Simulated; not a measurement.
## Mn₃B₄W: an electron-density study

Space group Pm; the calculation finds a residual pressure of about −9 GPa at this fixed cell; spin-polarised. Net moment 6.1 μB in the 8-atom cell of the calculation; other magnetic orders weren't tried. The cell comes from a database of computed structures, not from a measurement.

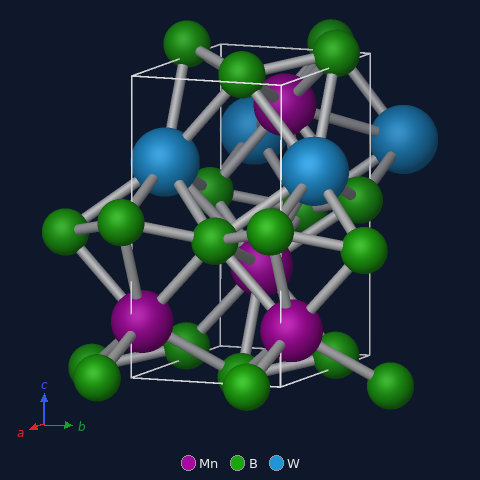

The conventional cell.

```
Mn B W
1.0
     4.28575    0.00000    0.00000
     0.00000    2.99771    0.00000
    -0.03313    0.00000    5.65122
Mn B W
3 4 1
Direct
  0.87657 0.00000 0.17347
  0.37524 0.50000 0.32211
  0.11858 0.50000 0.82689
  0.11844 0.00000 0.52682
  0.38150 0.00000 0.04040
  0.90301 0.50000 0.45764
  0.60258 0.50000 0.97742
  0.62408 0.00000 0.67524
```

Theory: DFT PBEsol, scalar-relativistic, plane waves, PAW.

Core electrons are frozen (PAW), so the maps are meaningful between the atoms, not at the nuclei.

### 1. Bonding charge

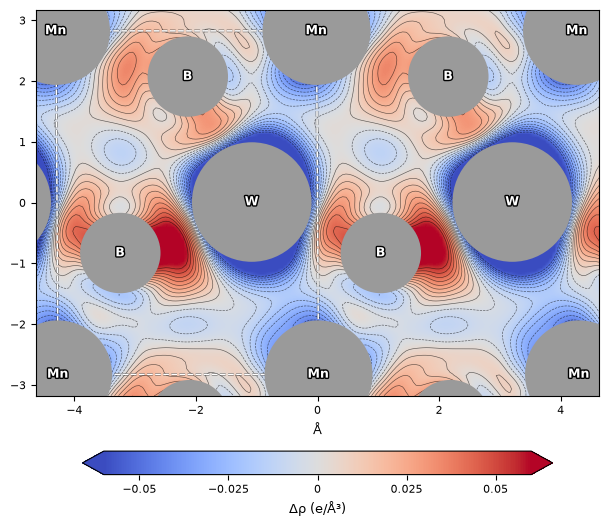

Bonding charge density, ρ(crystal) − Σ ρ(neutral atoms): a map on the (010) plane of the conventional cell, with grey discs over the atomic cores. Cores are masked to 0.9 Å (Mn), 0.7 Å (B) and 1.0 Å (W).

> What does the deformation density say about the bonding?

B–B (1.80 Å): Δρ is +0.09 e/Å³ at the midpoint, where it peaks: a build-up of bond charge (this contact isn't in the plane drawn).
- B–Mn (2.17 Å): Δρ is +0.04 e/Å³ at the midpoint (close to a masked core, so read it with care).
- B–W (2.27 Å): Δρ is +0.02 e/Å³ at the midpoint (close to a masked core, so read it with care).
- Mn–Mn (2.68 Å): Δρ is +0.012 e/Å³ at the midpoint (this contact isn't in the plane drawn).
- Over the whole cell, outside the masked cores, the largest gain, 0.09 e/Å³, lies 0.9 Å from a boron nucleus, and the largest loss lies at the edge of the masked core of W.
- The rearranged charge, half the integral of |Δρ|, is about 0.11 e an atom.
- Bader charges: Mn +0.59, B −0.68 to −0.60 and W +0.79 e. Among metals such charges hang on how the charge between the atoms is shared out.

### 2. States by energy

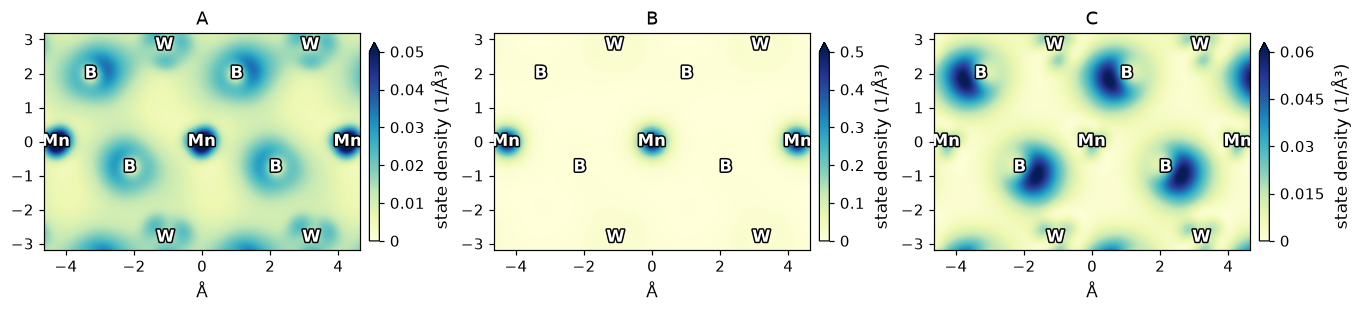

Mn₃B₄W: densities of the states in three energy windows, on the (010) plane of the conventional cell.

> Match the panels to the energy ranges (zero at the Fermi level): −13.4 to −8.9 eV, −8.9 to −4.5 eV and −1.2 to 0.0 eV.

Panel A: −8.9 to −4.5 eV, the middle third of the occupied valence band, mainly B 2p (45 %), Mn 3d (20 %) and W 5d (15 %).
Panel B: −1.2 to 0.0 eV, the filled states just under the Fermi level, mainly Mn 3d (80 %) and W 5d (10 %).
Panel C: −13.4 to −8.9 eV, the lower third of the occupied valence band, mainly B 2s (45 %), B 2p (25 %) and Mn 4s (10 %).
The characters are Löwdin shares on a minimal set of atomic orbitals. At the bottom of an sp band the diffuse p orbitals of such a set take a share of s-like charge between the atoms, so the p share there is overstated.

### 3. Change of volume

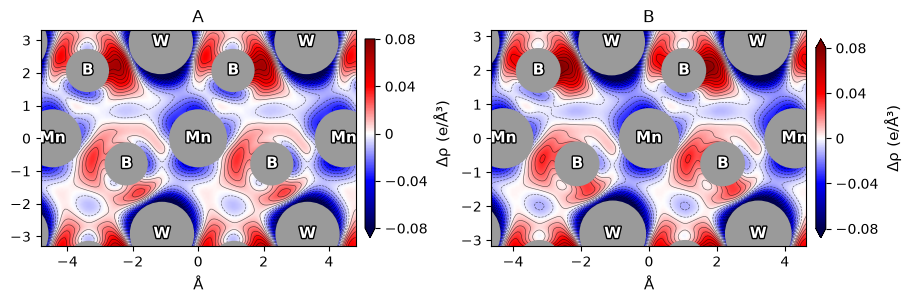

Mn₃B₄W: deformation density on the (010) plane of the conventional cell at two volumes, with the same fractional coordinates and one colour scale. Grey discs cover the cores.

> Which panel is the larger cell, by how much, and what changes?

A is the larger cell: A has 112 % of the volume of B.
- The pressure is −9 GPa in B and −31 GPa in A.
- The rearranged charge is 0.11 e an atom in B and 0.11 e in A.
- The net moment is 6.06 μB a cell in B and 6.88 μB in A.

### 4. Putting it together

The two pressures give a mean stiffness −ΔP/Δln V of about 193 GPa over this range, with the atoms held at their fractional positions.

Run times: 6.9 min (base cell), 2.3 min (state densities) and 7.2 min (scaled cell), on 2 threads of Arm Neoverse N1 (shared host).
